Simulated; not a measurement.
# Which axis? Three views of Sr₃Hg₂

Sr₃Hg₂ (space group P4/mbm, No. 127), with a = 9.065 Å and c = 4.547 Å. The picture shows the structure after relaxing cell and atoms with PBE.

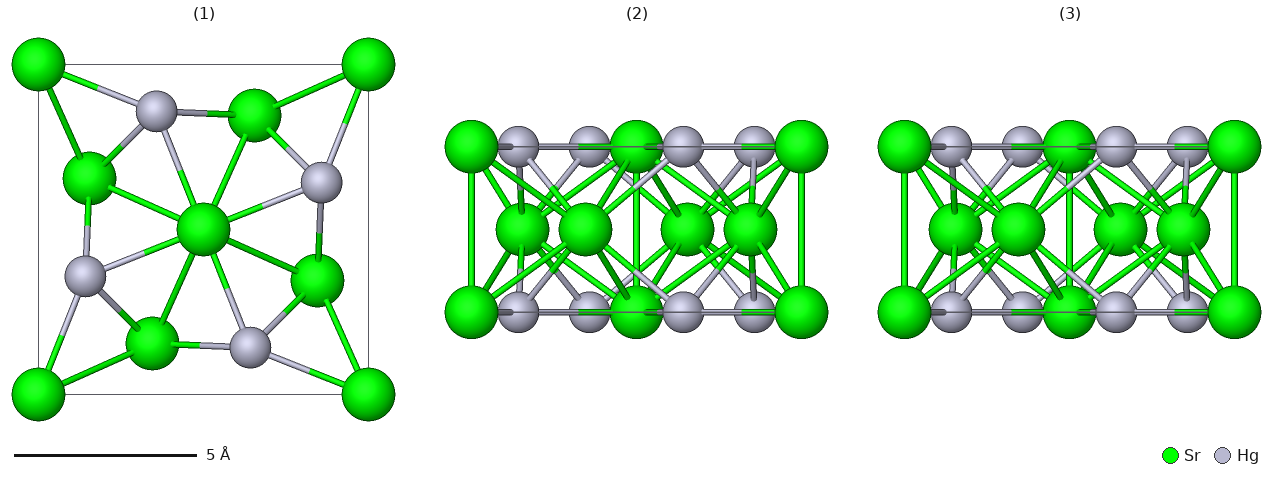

**Which panel looks down c?** Panel (1). Down c the outline of a tetragonal cell is a square, 9.07 Å on a side. The other two show rectangles of 9.07 by 4.55 Å.

Atoms that lie behind one another merge in such a view: the 22 balls drawn show at 18 places down a, 18 places down b and 13 places down c.

Whether Sr₃Hg₂ takes this structure at room conditions isn't tested here.

Measured cost: 4.9 min on 1 thread of AMD EPYC 7R43 (Zen 3), shared host (cell relaxation, PBE, Sr3Hg2, 10 atoms, k-mesh 5×5×9, cutoff 420 eV).
